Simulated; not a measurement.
# Where Mg_i (7-fold void) puts its levels in the gap of Li6MgBr8 (Fm-3m)

Aim: at which Fermi levels does Mg_i (7-fold void) in Li6MgBr8 (Fm-3m) change its charge? The model is a cell of 60 host atoms with 1 Mg put in.

Method: place-levels on PBEsol runs: charge-transition levels and formation energies with image-charge correction and potential alignment at the atomic sites.

**1. Set-up**

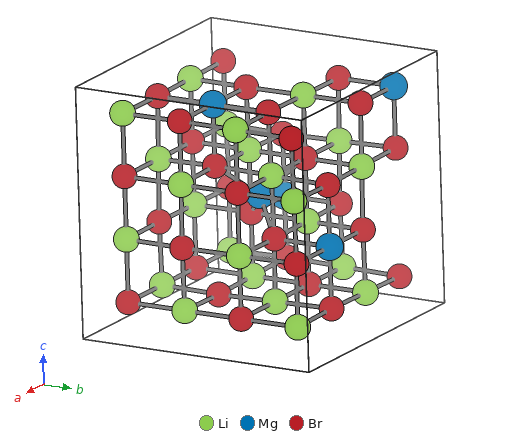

The cell as given, slightly off an axis (lithium green, magnesium blue, bromine red).

The cell holds 61 atoms: 24 Li, 5 Mg and 32 Br. Its edges and angles: a = 10.847 Å, b = 10.847 Å, c = 10.847 Å, α = 90.0°, β = 90.0°, γ = 90.0°. It derives from Li6MgBr8 (space group Fm-3m). Nearest the centre at fractional (0.378, 0.622, 0.622): Mg61 at 0.00 Å, Br60 at 2.36 Å, Br52 at 2.36 Å, Br46 at 2.36 Å, Li2 at 2.37 Å, Li18 at 2.37 Å, Li12 at 2.37 Å, Br30 at 2.40 Å.

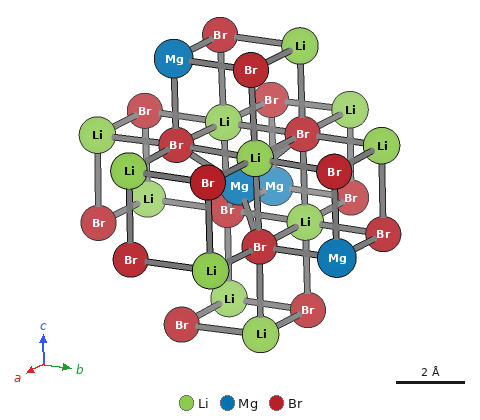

The atoms within 5 Å of the centre.

The host's dielectric constants go in as inputs: 3.52 for the electrons alone, 11.03 with the ions, from a response run on this crystal (DFPT, PBEsol) at that run's own cell.

The cell's shortest repeat is 10.8 Å.

**2. Charge states**

A transition level is the Fermi level at which two charge states cost the same, so each charge needs its own total energy, at its own relaxed structure.

Each atom starts 0.05 Å or so off its site in a random direction: a symmetric start keeps its symmetry, and would miss off-centre moves and Jahn–Teller distortions. Forces are taken at one point at (¼, ¼, ¼). The cell holds 1 electron more than the neutral one, with a uniform background that keeps it neutral on the whole. The electron count is odd, so at least one spin is unpaired; this run locks the moment at 1 μB.

The sampling was tested on the host first: at the k-points planned (1x1x1 shifted 0.25 0.25 0.25) its energy lies 0.000 eV an atom from the dense-mesh value, under the bound of 0.02 eV set for this test; that bounds the host's error, not the defect's.

One state's input; the others differ in charge, spin, start and seed, and in occupations where the table says so.

qm1_M1.relax/input.yaml reads:

```yaml
crystal:
  lattice:
    - [10.84714592, 0.0, 0.0]
    - [0.0, 10.84714592, 0.0]
    - [0.0, 0.0, 10.84714592]
  atoms:
    - { symbol: Li, position: [0.25, 0.0, 0.25] }
    - { symbol: Li, position: [0.25, 0.5, 0.75] }
    - { symbol: Li, position: [0.75, 0.0, 0.75] }
    - { symbol: Li, position: [0.75, 0.5, 0.25] }
    - { symbol: Li, position: [0.0, 0.25, 0.25] }
    - { symbol: Li, position: [0.0, 0.75, 0.75] }
    - { symbol: Li, position: [0.5, 0.25, 0.75] }
    - { symbol: Li, position: [0.5, 0.75, 0.25] }
    - { symbol: Li, position: [0.0, 0.25, 0.75] }
    - { symbol: Li, position: [0.0, 0.75, 0.25] }
    - { symbol: Li, position: [0.5, 0.25, 0.25] }
    - { symbol: Li, position: [0.5, 0.75, 0.75] }
    - { symbol: Li, position: [0.25, 0.0, 0.75] }
    - { symbol: Li, position: [0.25, 0.5, 0.25] }
    - { symbol: Li, position: [0.75, 0.0, 0.25] }
    - { symbol: Li, position: [0.75, 0.5, 0.75] }
    - { symbol: Li, position: [0.25, 0.25, 0.0] }
    - { symbol: Li, position: [0.25, 0.75, 0.5] }
    - { symbol: Li, position: [0.75, 0.25, 0.5] }
    - { symbol: Li, position: [0.75, 0.75, 0.0] }
    - { symbol: Li, position: [0.25, 0.25, 0.5] }
    - { symbol: Li, position: [0.25, 0.75, 0.0] }
    - { symbol: Li, position: [0.75, 0.25, 0.0] }
    - { symbol: Li, position: [0.75, 0.75, 0.5] }
    - { symbol: Mg, position: [0.0, 0.0, 0.0] }
    - { symbol: Mg, position: [0.0, 0.5, 0.5] }
    - { symbol: Mg, position: [0.5, 0.0, 0.5] }
    - { symbol: Mg, position: [0.5, 0.5, 0.0] }
    - { symbol: Br, position: [0.25, 0.25, 0.25] }
    - { symbol: Br, position: [0.25, 0.75, 0.75] }
    - { symbol: Br, position: [0.75, 0.25, 0.75] }
    - { symbol: Br, position: [0.75, 0.75, 0.25] }
    - { symbol: Br, position: [0.25, 0.25, 0.75] }
    - { symbol: Br, position: [0.25, 0.75, 0.25] }
    - { symbol: Br, position: [0.75, 0.25, 0.25] }
    - { symbol: Br, position: [0.75, 0.75, 0.75] }
    - { symbol: Br, position: [0.0, 0.24494824, 0.0] }
    - { symbol: Br, position: [0.0, 0.74494824, 0.5] }
    - { symbol: Br, position: [0.5, 0.24494824, 0.5] }
    - { symbol: Br, position: [0.5, 0.74494824, 0.0] }
    - { symbol: Br, position: [0.25505176, 0.0, 0.5] }
    - { symbol: Br, position: [0.25505176, 0.5, 0.0] }
    - { symbol: Br, position: [0.75505176, 0.0, 0.0] }
    - { symbol: Br, position: [0.75505176, 0.5, 0.5] }
    - { symbol: Br, position: [0.24494824, 0.0, 0.0] }
    - { symbol: Br, position: [0.24494824, 0.5, 0.5] }
    - { symbol: Br, position: [0.74494824, 0.0, 0.5] }
    - { symbol: Br, position: [0.74494824, 0.5, 0.0] }
    - { symbol: Br, position: [0.0, 0.0, 0.75505176] }
    - { symbol: Br, position: [0.0, 0.5, 0.25505176] }
    - { symbol: Br, position: [0.5, 0.0, 0.25505176] }
    - { symbol: Br, position: [0.5, 0.5, 0.75505176] }
    - { symbol: Br, position: [0.0, 0.0, 0.24494824] }
    - { symbol: Br, position: [0.0, 0.5, 0.74494824] }
    - { symbol: Br, position: [0.5, 0.0, 0.74494824] }
    - { symbol: Br, position: [0.5, 0.5, 0.24494824] }
    - { symbol: Br, position: [0.0, 0.25505176, 0.5] }
    - { symbol: Br, position: [0.0, 0.75505176, 0.0] }
    - { symbol: Br, position: [0.5, 0.25505176, 0.0] }
    - { symbol: Br, position: [0.5, 0.75505176, 0.5] }
  supercell: [1, 1, 1]
  defects:
    - { interstitial: { symbol: Mg, position: [0.377889, 0.622111, 0.622111] } }
total_charge: -1
basis:
  ecutwfc: 420
  xc_grid: 2
hamiltonian:
  xc: pbesol
kpoints:
  mp_grid: { grid: [1, 1, 1], shift: [0.25, 0.25, 0.25] }
magnetization:
  spin_polarized: true
  initial_magnetization: 1
  spin_locking: { lock_magnetization: hard }
scf:
  occupations: { method: fixed }
  max_iter: 100
output:
  forces: true
  charged_corrections: { epsilon: 3.52, static_epsilon: 11.03 }
relax:
  f_tol: 0.02
  max_steps: 80
  random_displacement: { amplitude: 0.05, seed: 5909 }
checkpoint:
  write: "../qm1_M1.relax.run"
  compress: false
  write_wavefunctions: true
  write_every: 100000
```

Run with:

```sh
$ dft run input.yaml --threads 4 --pin off --max-ram 7536MiB --backend cpu --events-out ev --progress --plain --runs-dir out
```

Defect states can disperse in a cell of this size, so the energy is taken again at a 2×2×2 shifted mesh, on the relaxed structure.

The run of this state that the levels use, under PBEsol:

qm1_M1.point/input.yaml reads:

```yaml
crystal:
  checkpoint: "../qm1_M1.relax.run"
  host: checkpoint
total_charge: -1
basis:
  ecutwfc: 420
  xc_grid: 2
hamiltonian:
  xc: pbesol
kpoints:
  mp_grid: { grid: [2, 2, 2], shift: [0.5, 0.5, 0.5] }
magnetization:
  spin_polarized: true
  initial_magnetization: 1
  spin_locking: { lock_magnetization: hard }
scf:
  occupations: { method: fermi_dirac, width: 0.01 }
  max_iter: 100
output:
  forces: true
  eigenvalues: true
  charged_corrections:
    epsilon: 3.52
    static_epsilon: 11.03
    defect_position: [0.377889, 0.622111, 0.622111]
  eigenstates: { localisation: true }
  populations: true
  efg: {}
  band_densities: [{ bands: [v1, v1] }, { bands: [c1, c1] }]
  write_density: true
  write_potential: true
  volumetric_format: npy
checkpoint:
  read: "../qm1_M1.relax.run"
  write: "../qm1_M1.point.run"
  compress: false
  write_wavefunctions: false
  write_every: 100000
```

Relaxations under PBEsol at one point at (¼, ¼, ¼); times on 4 threads of Arm Neoverse V1, shared host:

```tsv
charge	moment (μB)	occupations	outcome	steps	largest displacement against the far atoms (Å)	time
−1	1	fixed	converged	16	1.60	7.6 min
0	0	fixed	converged	15	2.27	2.7 min
+1	1	fixed	converged	32	3.84	12 min
+2	0	fixed	converged	20	2.28	3.4 min
```

Single points under PBEsol at a 2×2×2 shifted mesh; times on 4 threads of Arm Neoverse V1, shared host:

```tsv
charge	moment (μB)	occupations	outcome	time
−1	1	fermi-dirac	converged	3.9 min
0	0	fermi-dirac	converged	99 s
+1	1	fermi-dirac	converged	4.1 min
+2	0	fermi-dirac	converged	99 s
```

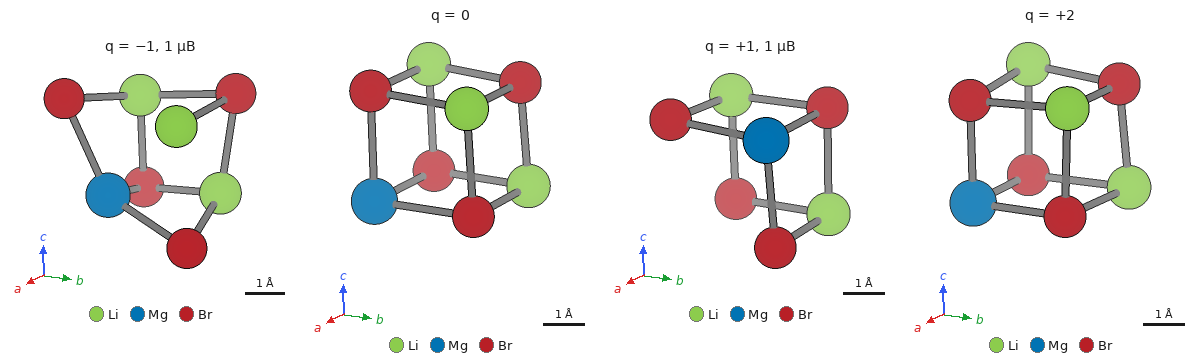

The structures near the centre after relaxation with PBEsol, by charge.

Distances (Å) from Mg61 to the nearest atoms after relaxation with PBEsol:

```tsv
charge	moment (μB)	1.	2.	3.	4.	5.	6.
−1	1	Br 2.81	Br 2.82	Br 2.94	Br 3.02	Li 3.03	Li 3.03
0	0	Br 2.86	Br 2.86	Br 2.86	Br 2.86	Br 2.86	Br 2.86
+1	1	Br 2.78	Br 2.78	Br 2.84	Br 2.84	Br 2.93	Br 2.93
+2	0	Br 2.65	Br 2.65	Br 2.65	Br 2.65	Br 2.65	Br 2.65
```

**3. Levels against the band edges, PBEsol**

A charged cell interacts with its images and the background, and its potential has another zero than the host's. place-levels removes the first by a point-charge model, screened by the static dielectric constant since the ions have relaxed around the charge, and the second by comparing potentials at atoms far from the defect.

The host is a run of the defect-free crystal in the same cutoffs, grids and k-points, so that basis and sampling errors cancel in part in the differences. Its band edges come from a run of the primitive cell that searches the zone for them. Chemical potentials are energies per atom of Mg (hcp), run with the same functional and cutoff.

levels.point.yaml reads:

```yaml
host:
  run: host.point.run
  levels_from: { run: edges.point.run }
states: [qm1_M1.point.run, q0.point.run, qp1_M1.point.run, qp2.point.run]
geometry_from:
  qm1_M1.point.run: qm1_M1.relax.run
  q0.point.run: q0.relax.run
  qp1_M1.point.run: qp1_M1.relax.run
  qp2.point.run: qp2.relax.run
  host.point.run: host.relax.run
chemical_potentials:
  Mg:
    energy: -1912.053531
    dataset: "<sha256 of the dataset>"
epsilon: 3.52
static_epsilon: 11.03
vertical:
  - { from: qm1_M1.point.run, to: qm1_M1.point_neutral.run }
  - { from: qp1_M1.point.run, to: qp1_M1.point_neutral.run }
  - { from: qp2.point.run, to: qp2.point_neutral.run }
```

Run with:

```sh
$ dft place-levels levels.point.yaml -- --threads 4 --pin off --max-ram 7536MiB
```

Numbers of over 12 decimals in the logs are rounded to 6 here.

What it wrote:

```text
[... repeated set-up lines and file paths are left out, and long positions are rounded to six places ...]
(+2/+1) 3.807 eV above the valence edge, 0.871 eV under the conduction edge
(+1/0) 3.999 eV above the valence edge, 0.679 eV under the conduction edge
(0/-1) 5.188 eV above the valence edge (+5.509 eV without the band-filling correction), in the conduction band
formation energy of charge +2: -4.727 eV with the Fermi level at the valence edge
formation energy of charge +1: -0.920 eV with the Fermi level at the valence edge
formation energy of charge 0: +3.079 eV with the Fermi level at the valence edge
formation energy of charge -1: +8.266 eV with the Fermi level at the valence edge
vertical -1 to 0: no energy, since no alignment is typed
  the change from vertical[0].from (qm1_M1.point.run) to vertical[0].to (qm1_M1.point_neutral.run): by its potential at epsilon 3.52 it stands at 0.469 0.570 0.570, with an rms radius of about 3.9 Å (2.1 2.4 2.4 Å across the planes of the cell's vectors); [...]
vertical +1 to 0: no energy, since no alignment is typed
  the change from vertical[1].from (qp1_M1.point.run) to vertical[1].to (qp1_M1.point_neutral.run): by its spins about the atoms it stands at 0.498 0.740 0.740, with an rms radius of about 2.7 Å (1.6 1.6 1.6 Å across the planes of the cell's vectors); [...]
vertical +2 to 0: no energy, since no alignment is typed
  the change from vertical[2].from (qp2.point.run) to vertical[2].to (qp2.point_neutral.run): by its potential at epsilon 3.52 it stands at 0.498 0.502 0.502, with an rms radius of about 4.3 Å (2.5 2.5 2.5 Å across the planes of the cell's vectors); [...]
  edges by pbesol of host.levels_from (edges.point.run), its mesh sampled to repeats of 38.35 Å (the valence edge +0.047 eV and the conduction edge -0.594 eV from those of the host's own run), gap 4.678 eV; the host is sampled to repeats of 30.68 Å
  the defect's cells are sampled to repeats of 30.68 Å, like sampling
  charge +2: -102101.7705 eV with its correction of +1.045 eV, at epsilon 11.03, aligned at sites: +0.1811 eV, mean over 29 atomic sites at or beyond 5.42 Å from the defect at [0.3779, 0.6221, 0.6221], with +0.006420 for the charge's moments and without [...]
  charge +1: -102095.5765 eV with its correction of +0.290 eV, at epsilon 11.03, aligned at sites: +0.1191 eV, mean over 29 atomic sites at or beyond 5.42 Å from the defect at [0.3779, 0.6221, 0.6221], with -0.004546 for the charge's moments and without [...]
  charge 0: +0.000 eV for its dipole among its images, +0.004 omitted
  charge -1: -102081.2950 eV with its correction of -0.062 eV, at epsilon 11.03, aligned at sites: +0.2329 eV, mean over 29 atomic sites at or beyond 5.42 Å from the defect at [0.3779, 0.6221, 0.6221], with +0.000000 for the charge's moments and without [...]
  of states[3] (qp2.point.run): it parts from the run at its places by a charge that spreads by about 2.5 Å along one vector (1.9 Å or more is wide), by its potential at epsilon 3.52, taken for that of held ions (one typed too small widens it), where the cell [...]
  of states[2] (qp1_M1.point.run): its alignment with the host at atomic sites is doubtful: a part of the defect, Li at [0.4976, 0.9945, 0.9944], stands 5.86 Å off the defect's place or the host's site by it, at or past 3.23 Å (0.6 of the 5.42 Å from which on [...]
  of states[0] (qm1_M1.point.run): it parts from the run at its places by a charge that spreads by about 2.4 Å along one vector (1.9 Å or more is wide), by its potential at epsilon 3.52, taken for that of held ions (one typed too small widens it), where the [...]
  of vertical[0].from (qm1_M1.point.run): it parts from the run at its places by a charge that spreads by about 2.4 Å along one vector (1.9 Å or more is wide), by its potential at epsilon 3.52, taken for that of held ions (one typed too small widens it), [...]
  of vertical[2].from (qp2.point.run): it parts from the run at its places by a charge that spreads by about 2.5 Å along one vector (1.9 Å or more is wide), by its potential at epsilon 3.52, taken for that of held ions (one typed too small widens it), where [...]
```

Wall time 0.51 s (4 threads of Arm Neoverse V1, shared host).

Levels between the charges placed, in eV above the valence top:

```tsv
	gap (eV)	(+2/+1)	(+1/0)	(0/−1)
PBEsol	4.68	3.81	4.00	5.19
```

Corrections by state:

```tsv
charge	moment (μB)	image terms and alignment (eV)	band filling (eV)	ε used	over the lowest of its charge, as the program ranks them, band filling apart (eV)
+2	0.0	1.045	-	11.03	0.000
+1	1.0	0.290	-	11.03	0.000
0	0.0	0.000	-	-	0.000
−1	1.0	-0.062	-0.321	11.03	0.000
```

The charged structures listed were also run neutral, and place-levels reads from each pair, by the potential or the spins, how wide the charge is by which they differ; that can be the carrier of either run.

```tsv
charge	rms radius (Å)	spread where it is widest against the cell (Å)	wide from (Å)	reading
+2	4.3	2.50	1.88	wide
+1	2.7	1.57	1.88	narrow
−1	3.9	2.38	1.88	wide
```

The neutral runs of these pairs need not share the spin of the lowest neutral state, and very wide values only mean spread over the cell.

From the program's caveats on the states, each cut to its opening words:

- charge +2: it parts from the run at its places by a charge that spreads by about 2.5 Å along one vector (1.9 Å or more is wide), by its potential at epsilon 3.52, taken [...]
- charge +2: its alignment with the host at atomic sites is doubtful: the mean over the far sites moves by -0.1230 eV from their farther parts to their nearer, more than [...]
- charge +1 (1 μB): its alignment with the host at atomic sites is doubtful: a part of the defect, Li at [0.4976, 0.9945, 0.9944], stands 5.86 Å off the defect's place or the [...]
- charge +1 (1 μB): its alignment with the host at atomic sites is doubtful: the mean over the far sites moves by +0.0608 eV from their farther parts to their nearer, more than [...]
- charge +1 (1 μB): the far atoms show a dipole or second moment of the defect's charge, for which the correction takes or leaves out 0.118 eV: further moments aren't read, and [...]
- charge −1 (1 μB): it parts from the run at its places by a charge that spreads by about 2.4 Å along one vector (1.9 Å or more is wide), by its potential at epsilon 3.52, taken [...]
- charge −1 (1 μB): a band-filling correction moves a carrier to the host's band edge, which changes its energy by -0.321 eV

Chemical potentials of the elements' reference phases, run alike. Formation energy by charge state (elemental references; gap 4.68 eV):

```tsv
charge	at valence top (eV)	at conduction bottom (eV)	correction included (eV)
+2	-4.73	4.63	1.05
+1	-0.92	3.76	0.29
0	3.08	3.08	0.00
−1	8.27	3.59	-0.38
```

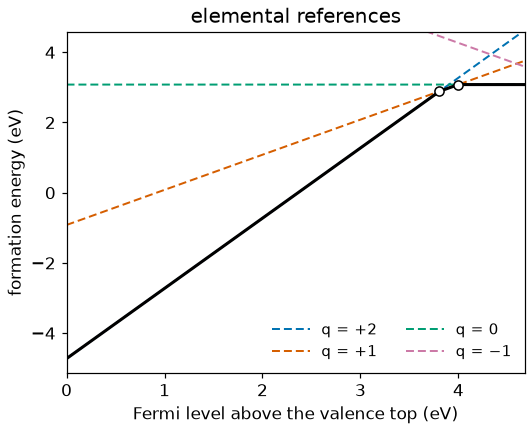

Formation energy against Fermi level; the thick line follows the lowest charge state and circles mark the transition levels.

Charge transition levels, in eV, zero at the valence-band top of the host:

```tsv
	conduction bottom	valence top
Mg_i (7-fold void)	4.68	0.00
```

```tsv
	level	energy (eV)
Mg_i (7-fold void)	(+2/+1)	3.81
Mg_i (7-fold void)	(+1/0)	4.00
```

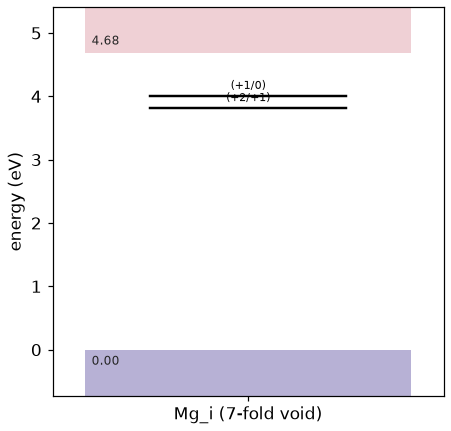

Charge transition levels. Shaded: valence and conduction bands.

**4. Effect of the sampling**

The relaxations' own energies give the levels at their sampling, for comparison.

levels.relax_mesh.yaml reads:

```yaml
host:
  run: host.relax.run
  levels_from: { run: edges.relax.run }
states: [qm1_M1.relax.run, q0.relax.run, qp1_M1.relax.run, qp2.relax.run]
chemical_potentials:
  Mg:
    energy: -1912.053531
    dataset: "<sha256 of the dataset>"
```

Run with:

```sh
$ dft place-levels levels.relax_mesh.yaml -- --threads 4 --pin off --max-ram 7536MiB
```

What it wrote:

```text
(+2/+1) 3.803 eV above the valence edge, 0.874 eV under the conduction edge
(+1/0) 3.996 eV above the valence edge, 0.682 eV under the conduction edge
[...]
formation energy of charge +2: -4.728 eV with the Fermi level at the valence edge
formation energy of charge +1: -0.924 eV with the Fermi level at the valence edge
formation energy of charge 0: +3.071 eV with the Fermi level at the valence edge
formation energy of charge -1: +8.258 eV with the Fermi level at the valence edge
  edges by pbesol of host.levels_from (edges.relax.run), its mesh sampled to repeats of 38.35 Å (the valence edge +0.047 eV and the conduction edge -0.595 eV from those of the host's own run), gap 4.678 eV; the host is sampled to repeats of 15.34 Å
[... the lines on each state left out ...]
```

The job ended after 0.17 s (4 threads).

Levels between neighbouring charges, in eV above the valence top:

```tsv
	gap (eV)	(+2/+1)	(+1/0)	(0/−1)
one point at (¼, ¼, ¼)	4.68	3.80	4.00	5.19
a 2×2×2 shifted mesh	4.68	3.81	4.00	5.19
```

Going from one point at (¼, ¼, ¼) to a 2×2×2 shifted mesh moves the levels that carry no band-filling term by up to 0.00 eV and formation energies against the elements by up to 0.01 eV; band-filling terms, which differ between samplings, are in these energies.

**5. What came out**

```yaml
gap_of_the_host: 4.68 eV (PBEsol)
level_plus_2_plus_1: 3.81 eV above the valence top
level_plus_1_over_0: 4.00 eV above the valence top
level_0_minus_1: 5.19 eV above the valence top, past the conduction bottom (5.51 eV above the valence top without the band-filling term)
lowest_of_the_charges_placed_just_above_the_valence_top_0p02_ev: +2
lowest_of_the_charges_placed_just_below_the_conduction_bottom_0p02_ev: 0
lowest_formation_energy_at_mid_gap_of_the_charges_run_elemental_references: -0.05 eV
```

Of the charges placed (−1, 0, +1 and +2), the lowest changes at 3.81 eV (+2/+1) and 4.00 eV (+1/0) above the valence top, in a gap of 4.68 eV. Charges above +2 were not placed, so these runs say nothing of levels that involve them. States placed: +2 at 0 μB; +1 at 1 μB; 0 at 0 μB; −1 at 1 μB. Other spin states or structures, where not listed, weren't placed. The program finds carriers beyond a band edge of the host and adds a band-filling term at charge −1 (-0.32 eV); steps to such a charge show no bound level, and a defect level inside a band would be read the same way. At charge −1, 0, +1 and +2 the atom put in ends up to 2.3 Å from its starting place, so the name tells the start alone and the levels can join different sites. Going from one point at (¼, ¼, ¼) to a 2×2×2 shifted mesh moves the levels that carry no band-filling term by up to 0.00 eV and formation energies against the elements by up to 0.01 eV; band-filling terms, which differ between samplings, are in these energies. The program doubts the alignment of potentials for at least one state, a sign that the cell is small. Keep in mind: PBEsol makes the gap too small and tends to spread out bound carriers.

[Logs are printed without paths, hosts, clocks, repeated set-up lines and the standing remarks that a program may print on its own settings, such as how far it seeks lower states.]

[Hosts, paths, dates, database ids (printed as entryN), source tags and the programs' standing remarks are cut or masked in the printed files.]

[Where a table of states has a column of steps, it counts the stored structures, which are thinned; the runs took as many ionic steps or more.]

[A defect's name tells the site on which it was built; relaxed atoms can leave that site.]

[For some hosts the program warned that the k-mesh of the response run may be too coarse for force constants and the static dielectric constant; such warnings are not shown here.]
